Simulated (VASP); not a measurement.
# LaSb under strain, part 2 of 3

Aim: follow the pressure of LaSb through compression, expansion and shear. All runs use LDA. Left out of this account: 1 further run (self-consistent run: a reference on another mesh). The start is a cell from a database of measured crystal structures.

VASP 6.6.1; LDA; plane waves and PAW (La, Sb).

Still holding for the runs below: Spin-orbit coupling is off here; with elements this heavy it splits and shifts levels by tenths of an eV or more.

So far, pressure (GPa): step 2 (bands, cell as listed) -2.26; step 3 (cell volume +4.0 %) -4.11.

## Step 4: Bands, volume times 1.08

The cell is expanded evenly, with fractional positions held.

Contents of INCAR:

```
SYSTEM = LaSb
PREC = Accurate
ENCUT = 400
EDIFF = 1E-06
NELM = 100
ISMEAR = -1
SIGMA = 0.05
LREAL = .FALSE.
ALGO = Normal
GGA = CA
NBANDS = 20
LASPH = .TRUE.
LORBIT = 11
LWAVE = .FALSE.
LCHARG = .FALSE.
KPAR = 2
```

Contents of POSCAR:

```
LaSb
1.0
    0.0000000000      3.3293231682      3.3293231682
    3.3293231682      0.0000000000      3.3293231682
    3.3293231682      3.3293231682      0.0000000000
La Sb
1 1
Direct
    0.0000000000      0.0000000000      0.0000000000
    0.5000000000      0.5000000000      0.5000000000
```

Contents of KPOINTS:

```
Automatic mesh
0
Gamma
10 10 10
0 0 0
```

Contents of KPOINTS_OPT:

```
Line mode
16
Line-mode
Reciprocal
  0.00000000   0.00000000   0.00000000 GAMMA
  0.50000000   0.00000000   0.50000000 X

  0.50000000   0.00000000   0.50000000 X
  0.50000000   0.25000000   0.75000000 W

  0.50000000   0.25000000   0.75000000 W
  0.37500000   0.37500000   0.75000000 K

  0.37500000   0.37500000   0.75000000 K
  0.00000000   0.00000000   0.00000000 GAMMA

  0.00000000   0.00000000   0.00000000 GAMMA
  0.50000000   0.50000000   0.50000000 L

  0.50000000   0.50000000   0.50000000 L
  0.62500000   0.25000000   0.62500000 U

  0.62500000   0.25000000   0.62500000 U
  0.50000000   0.25000000   0.75000000 W

  0.50000000   0.25000000   0.75000000 W
  0.50000000   0.50000000   0.50000000 L

  0.50000000   0.50000000   0.50000000 L
  0.37500000   0.37500000   0.75000000 K

  0.62500000   0.25000000   0.62500000 U
  0.50000000   0.00000000   0.50000000 X
```

Potentials, in the order of the species: La and Sb (LDA family, release 64).

Run with:

```
mpirun -np 2 vasp_std
```

The log of the run:

```text
[... set-up lines as in an earlier step ...]
 entering main loop
       N       E                     dE             d eps       ncg     rms          rms(c)
DAV:   1     0.112024337134E+03    0.11202E+03   -0.44213E+03  1912   0.741E+02
DAV:   2     0.127400320628E+01   -0.11075E+03   -0.95320E+02  2200   0.149E+02
DAV:   3    -0.119129588531E+02   -0.13187E+02   -0.12685E+02  2264   0.663E+01
DAV:   4    -0.128750629473E+02   -0.96210E+00   -0.95489E+00  3236   0.161E+01
DAV:   5    -0.128913645462E+02   -0.16302E-01   -0.16288E-01  2468   0.169E+00    0.337E+00
DAV:   6    -0.127735175656E+02    0.11785E+00   -0.15525E-01  2728   0.150E+00    0.204E+00
DAV:   7    -0.127550824522E+02    0.18435E-01   -0.52679E-02  2568   0.103E+00    0.813E-01
DAV:   8    -0.127542617168E+02    0.82074E-03   -0.43951E-03  2988   0.471E-01    0.953E-02
DAV:   9    -0.127540784647E+02    0.18325E-03   -0.53311E-04  2668   0.256E-01    0.330E-02
DAV:  10    -0.127540775314E+02    0.93334E-06   -0.10124E-04  3104   0.492E-02    0.253E-02
DAV:  11    -0.127540796112E+02   -0.20798E-05   -0.11280E-05  2984   0.176E-02    0.336E-03
DAV:  12    -0.127540793662E+02    0.24501E-06   -0.25262E-06  2844   0.134E-02
   1 F= -.12754079E+02 E0= -.12753187E+02  d E =-.178390E-02
 Start KPOINTS_OPT (optional k-point list driver)
k-point batch [1-47\160]
       N       E                     dE             ncg
DAV:   1     0.138965852110E+04   -0.15814E+05     1932
DAV:   2    -0.373318385381E+04   -0.51228E+04     2316
DAV:   3    -0.432977196284E+04   -0.59659E+03     2268
DAV:   4    -0.437074111639E+04   -0.40969E+02     3124
DAV:   5    -0.437142948583E+04   -0.68837E+00     2580
DAV:   6    -0.437147475243E+04   -0.45267E-01     3180
DAV:   7    -0.437147512771E+04   -0.37528E-03     2540
DAV:   8    -0.437147515224E+04   -0.24528E-04     2700
DAV:   9    -0.437147515257E+04   -0.32697E-06     1492
[...]
k-point batch [142-160\160]
       N       E                     dE             ncg
DAV:   1     0.111614083597E+05   -0.78601E+04      768
DAV:   2     0.908273648988E+04   -0.20787E+04      948
DAV:   3     0.882282163901E+04   -0.25991E+03      896
DAV:   4     0.880656663687E+04   -0.16255E+02     1296
DAV:   5     0.880621394902E+04   -0.35269E+00     1020
DAV:   6     0.880619784022E+04   -0.16109E-01     1320
DAV:   7     0.880619741628E+04   -0.42394E-03     1008
DAV:   8     0.880619739922E+04   -0.17067E-04     1140
DAV:   9     0.880619739894E+04   -0.27724E-06      592
```

Wall time 25 s (2 MPI ranks of Intel Xeon 6975P-C (Granite Rapids), shared host); peak memory 0.42 GiB; 48 s of CPU time.

OUTCAR, selected parts (step 4):

```text
  LATTYP: Found a face centered cubic cell.
 ALAT       =     6.6586463364

The static configuration has the point symmetry O_h .

 Found     47 irreducible k-points:

   dimension x,y,z NGX =    32 NGY =   32 NGZ =   32
   dimension x,y,z NGXF=    64 NGYF=   64 NGZF=   64

   ENCUT  =  400.0 eV  29.40 Ry    5.42 a.u.   7.68  7.68  7.68*2*pi/ulx,y,z

   NELECT =      16.0000    total number of electrons

 E-fermi :   5.8197

 k-point     1 :       0.0000    0.0000    0.0000
  band No.  band energies     occupation
      1     -26.8250      2.00000
      2     -10.4598      2.00000
      3     -10.4598      2.00000
      4     -10.4598      2.00000
      5      -2.9511      2.00000
      6       5.9570      0.12052
      7       5.9570      0.12052
      8       5.9570      0.12052
      9       7.0653      0.00000
     10       7.0653      0.00000
    ...

 k-point     2 :       0.1000    0.0000    0.0000
  band No.  band energies     occupation
    ...
      4     -10.4609      2.00000
      5      -2.8618      2.00000
      6       5.4538      1.99867
      7       5.6720      1.90082
      8       5.6720      1.90082
      9       7.0522      0.00000
     10       7.1546      0.00000
     11       7.1546      0.00000
     12       7.5111      0.00000
     13       7.6520      0.00000
    ...

  Total       -2.5756275     -2.5756275     -2.5756275      0.0000000      0.0000000      0.0000000
  in kB      -55.9108087    -55.9108087    -55.9108087      0.0000000      0.0000000      0.0000000
  external PRESSURE =     -55.9108087 kB  Pullay stress =       0.0000000 kB

  energy-cutoff  :      400.00
  volume of cell :       73.81
      direct lattice vectors                 reciprocal lattice vectors
     0.000000000  3.329323168  3.329323168    -0.150180675  0.150180675  0.150180675
     3.329323168  0.000000000  3.329323168     0.150180675 -0.150180675  0.150180675
     3.329323168  3.329323168  0.000000000     0.150180675  0.150180675 -0.150180675

 POSITION                                       TOTAL-FORCE (eV/Angst)
 -----------------------------------------------------------------------------------
      0.00000      0.00000      0.00000        -0.000000     -0.000000      0.000000
      3.32932      3.32932      3.32932         0.000000      0.000000     -0.000000
 -----------------------------------------------------------------------------------
    total drift:                                0.000000     -0.000000     -0.000000

  FREE ENERGIE OF THE ION-ELECTRON SYSTEM (eV)
  ---------------------------------------------------
  free  energy   TOTEN  =       -12.7540793662 eV

  energy  without entropy=      -12.7522954690  energy(sigma->0) =      -12.75318742

 total charge
# of ion       s       p       d       f       tot
--------------------------------------------------
    1        2.026   5.637   0.631   0.131   8.425
    2        1.134   1.393   0.008   0.000   2.534
--------------------------------------------------
tot          3.160   7.030   0.639   0.131  10.960

[... 3 parts as in an earlier step ...]

[... 6 further parts left out ...]
```

Numbers from this step:

* free energy (TOTEN): -12.75 eV
* energy at zero smearing: -12.75 eV
* Fermi energy: 5.820 eV
* pressure: -5.591 GPa

The electronic bands at the labelled points (eV, zero at the Fermi level; # counts the bands kept):

| point | #1 | #2 | #3 | #4 | #5 | #6 | #7 | #8 |
| --- | --- | --- | --- | --- | --- | --- | --- | --- |
| Γ | -8.77 | 0.14 | 0.14 | 0.14 | 1.25 | 1.25 | 1.25 | 1.60 |
| X | -8.24 | -1.50 | -0.33 | -0.33 | -0.13 | 1.72 | 1.75 | 1.78 |
| W | -8.02 | -1.65 | -1.35 | -1.35 | 1.47 | 1.47 | 1.76 | 1.76 |
| K | -8.03 | -1.76 | -1.46 | -0.96 | 0.96 | 1.70 | 1.71 | 1.78 |
| Γ | -8.77 | 0.14 | 0.14 | 0.14 | 1.25 | 1.25 | 1.25 | 1.60 |
| L | -7.69 | -3.03 | -1.50 | -1.50 | 1.53 | 1.68 | 1.68 | 1.82 |
| U | -8.03 | -1.76 | -1.46 | -0.96 | 0.96 | 1.70 | 1.71 | 1.78 |
| W | -8.02 | -1.65 | -1.35 | -1.35 | 1.47 | 1.47 | 1.76 | 1.76 |
| L | -7.69 | -3.03 | -1.50 | -1.50 | 1.53 | 1.68 | 1.68 | 1.82 |
| K | -8.03 | -1.76 | -1.46 | -0.96 | 0.96 | 1.70 | 1.71 | 1.78 |
| jump to U | -8.03 | -1.76 | -1.46 | -0.96 | 0.96 | 1.70 | 1.71 | 1.78 |
| X | -8.24 | -1.50 | -0.33 | -0.33 | -0.13 | 1.72 | 1.75 | 1.78 |

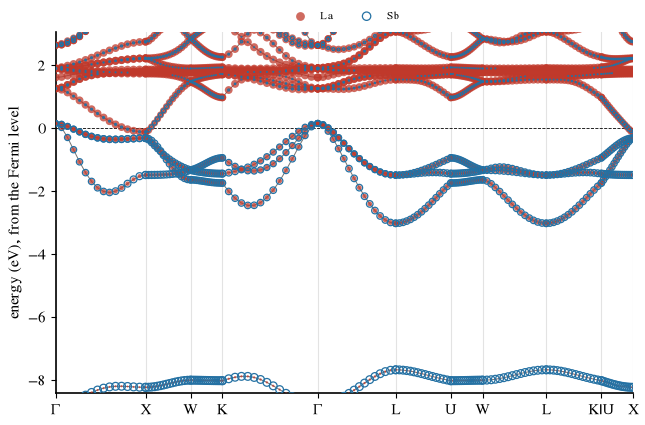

Electronic bands along the path; dots are coloured as in the legend, and their area grows with the weight.

 The pressure is -5.59 GPa.

Between step 2 and this run (cell volume +8.0 %) the value for the pressure moves from -2.26 GPa to -5.59 GPa.

## Step 5: Bands, sheared, principal strains -1.5, +0.1, +1.4 %

The cell is sheared at fixed volume, which lowers its symmetry.

INCAR is that of step 4.

Contents of POSCAR:

```
LaSb
1.0
    0.0433070000      3.2207170000      3.2279240000
    3.2515550000      0.0226420000      3.2485890000
    3.2909410000      3.2807680000     -0.0167440000
La Sb
1 1
Direct
    0.0000000000      0.0000000000      0.0000000000
    0.5000000000      0.5000000000      0.5000000000
```

KPOINTS is that of step 4.

Contents of KPOINTS_OPT:

```
Line mode
16
Line-mode
Reciprocal
 -0.50000000  -0.50000000  -0.50000000 X
  0.00000000   0.00000000   0.00000000 GAMMA

  0.00000000   0.00000000   0.00000000 GAMMA
  0.00000000   0.00000000   0.50000000 Y

 -0.50000000  -0.50000000   0.00000000 L
  0.00000000   0.00000000   0.00000000 GAMMA

  0.00000000   0.00000000   0.00000000 GAMMA
  0.00000000   0.50000000   0.00000000 Z

 -0.50000000   0.00000000  -0.50000000 N
  0.00000000   0.00000000   0.00000000 GAMMA

  0.00000000   0.00000000   0.00000000 GAMMA
  0.00000000   0.50000000   0.50000000 M

 -0.50000000   0.00000000   0.00000000 R
  0.00000000   0.00000000   0.00000000 GAMMA
```

Run with:

```
mpirun -np 2 vasp_std
```

The log of the run:

```text
[... set-up lines as in an earlier step ...]
 entering main loop
       N       E                     dE             d eps       ncg     rms          rms(c)
DAV:   1     0.113841725174E+03    0.11384E+03   -0.44313E+03 20684   0.762E+02
DAV:   2     0.129473122393E+01   -0.11255E+03   -0.96596E+02 23268   0.154E+02
DAV:   3    -0.120110698267E+02   -0.13306E+02   -0.12796E+02 24136   0.683E+01
DAV:   4    -0.129958317214E+02   -0.98476E+00   -0.97813E+00 34228   0.164E+01
DAV:   5    -0.130081675039E+02   -0.12336E-01   -0.12325E-01 26928   0.165E+00    0.359E+00
DAV:   6    -0.129097748580E+02    0.98393E-01   -0.10273E-01 26680   0.119E+00    0.219E+00
DAV:   7    -0.128896887645E+02    0.20086E-01   -0.51676E-02 27888   0.101E+00    0.730E-01
DAV:   8    -0.128886893682E+02    0.99940E-03   -0.52639E-03 32164   0.445E-01    0.103E-01
DAV:   9    -0.128885606432E+02    0.12872E-03   -0.51194E-04 31896   0.242E-01    0.328E-02
DAV:  10    -0.128885557101E+02    0.49331E-05   -0.58436E-05 27020   0.346E-02    0.198E-02
DAV:  11    -0.128885587059E+02   -0.29958E-05   -0.11176E-05 34952   0.211E-02    0.286E-03
DAV:  12    -0.128885584645E+02    0.24140E-06   -0.76594E-07 21612   0.103E-02
   1 F= -.12888558E+02 E0= -.12887623E+02  d E =-.187000E-02
 Start KPOINTS_OPT (optional k-point list driver)
k-point batch [1-112\112]
       N       E                     dE             ncg
DAV:   1     0.164122273416E+05   -0.18152E+05     4656
DAV:   2     0.338345163278E+04   -0.13029E+05     5220
DAV:   3     0.197518365398E+04   -0.14083E+04     5328
DAV:   4     0.186089954956E+04   -0.11428E+03     7592
DAV:   5     0.185934184395E+04   -0.15577E+01     6260
DAV:   6     0.185922708968E+04   -0.11475E+00     7612
DAV:   7     0.185922573471E+04   -0.13550E-02     6148
DAV:   8     0.185922562494E+04   -0.10976E-03     7028
DAV:   9     0.185922562354E+04   -0.14021E-05     3652
DAV:  10     0.185922562337E+04   -0.16984E-06     3180
```

The job ended after 1.9 min (2 MPI ranks; peak memory 1.6 GiB).

Parts of OUTCAR (step 5):

```text
   k-points           NKPTS =    504   k-points in BZ     NKDIM =    504   number of bands    NBANDS=     20

   ENCUT  =  400.0 eV  29.40 Ry    5.42 a.u.   7.44  7.50  7.58*2*pi/ulx,y,z

   NELECT =      16.0000    total number of electrons

 E-fermi :   6.5252

 k-point     1 :       0.0000    0.0000    0.0000
  band No.  band energies     occupation
      1     -25.8647      2.00000
      2      -9.5280      2.00000
      3      -9.5203      2.00000
      4      -9.5124      2.00000
      5      -2.4332      2.00000
      6       6.6646      0.11581
      7       6.7119      0.04668
      8       6.7717      0.01433
      9       7.6769      0.00000
     10       7.7627      0.00000
    ...

  Total       -1.0352185     -0.8812425     -0.9929331     -0.2107056      0.0947122     -0.0046932
  in kB      -24.2699321    -20.6600794    -23.2785832     -4.9398359      2.2204575     -0.1100294
  external PRESSURE =     -22.7361982 kB  Pullay stress =       0.0000000 kB

 POSITION                                       TOTAL-FORCE (eV/Angst)
 -----------------------------------------------------------------------------------
      0.00000      0.00000      0.00000        -0.000000     -0.000000     -0.000000
      3.29290      3.26206      3.22988         0.000000      0.000000      0.000000
 -----------------------------------------------------------------------------------
    total drift:                               -0.000000      0.000000      0.000000

  FREE ENERGIE OF THE ION-ELECTRON SYSTEM (eV)
  ---------------------------------------------------
  free  energy   TOTEN  =       -12.8885584645 eV

  energy  without entropy=      -12.8866884673  energy(sigma->0) =      -12.88762347

[... 1 part as in an earlier step ...]

[... 14 further parts left out ...]
```

The path and its labels are those of the sheared lattice, so a letter need not mean the same point as in the unstrained cell.

This step gave:

```yaml
irreducible_k_points: 504
symmetry_operations: 2
free_energy_toten: -12.89 eV
energy_at_zero_smearing: -12.89 eV
fermi_energy: 6.525 eV
pressure: -2.274 GPa
```

Electronic bands along the path, in eV, zero at the Fermi level; # counts the bands kept:

| point | #1 | #2 | #3 | #4 | #5 | #6 | #7 | #8 |
| --- | --- | --- | --- | --- | --- | --- | --- | --- |
| X | -7.65 | -3.23 | -1.67 | -1.53 | 1.71 | 1.91 | 1.93 | 2.09 |
| Γ | -8.96 | 0.14 | 0.19 | 0.25 | 1.15 | 1.24 | 1.36 | 1.81 |
| Y | -7.66 | -3.23 | -1.61 | -1.51 | 1.71 | 1.92 | 1.93 | 2.09 |
| jump to L | -8.39 | -1.47 | -0.34 | -0.27 | -0.19 | 1.98 | 2.01 | 2.05 |
| Γ | -8.96 | 0.14 | 0.19 | 0.25 | 1.15 | 1.24 | 1.36 | 1.81 |
| Z | -7.64 | -3.22 | -1.72 | -1.58 | 1.72 | 1.91 | 1.92 | 2.10 |
| jump to N | -8.39 | -1.46 | -0.28 | -0.27 | -0.27 | 1.98 | 2.01 | 2.05 |
| Γ | -8.96 | 0.14 | 0.19 | 0.25 | 1.15 | 1.24 | 1.36 | 1.81 |
| M | -8.39 | -1.48 | -0.30 | -0.27 | -0.23 | 1.98 | 2.01 | 2.05 |
| jump to R | -7.62 | -3.22 | -1.74 | -1.66 | 1.72 | 1.91 | 1.92 | 2.10 |
| Γ | -8.96 | 0.14 | 0.19 | 0.25 | 1.15 | 1.24 | 1.36 | 1.81 |

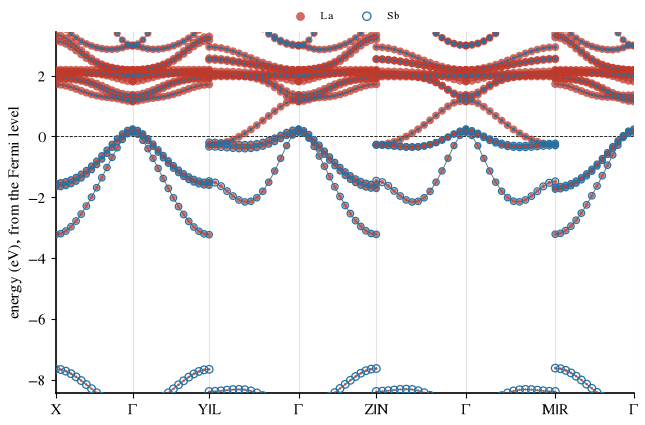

Electronic bands along the path; dots are coloured as in the legend, and their area grows with the weight.

 The pressure is -2.27 GPa, and the symmetry operations fall from 48 to 2.

(Part 2 of 3 ends here.)

[Lines on the potential files, build, host, timing and source positions are cut from VASP's logs without a mark.]

[Logs are printed without paths, hosts, clocks, repeated set-up lines and the standing remarks that a program may print on its own settings, such as how far it seeks lower states.]

[Hosts, paths, dates, database ids (printed as entryN), source tags and the programs' standing remarks are cut or masked in the printed files.]

[A measured line is paired with the nearest computed mode of its activity, which favours agreement.]

[In band tables of VASP the shares of atoms and orbitals are scaled to a sum of 1 inside the atoms' spheres.]
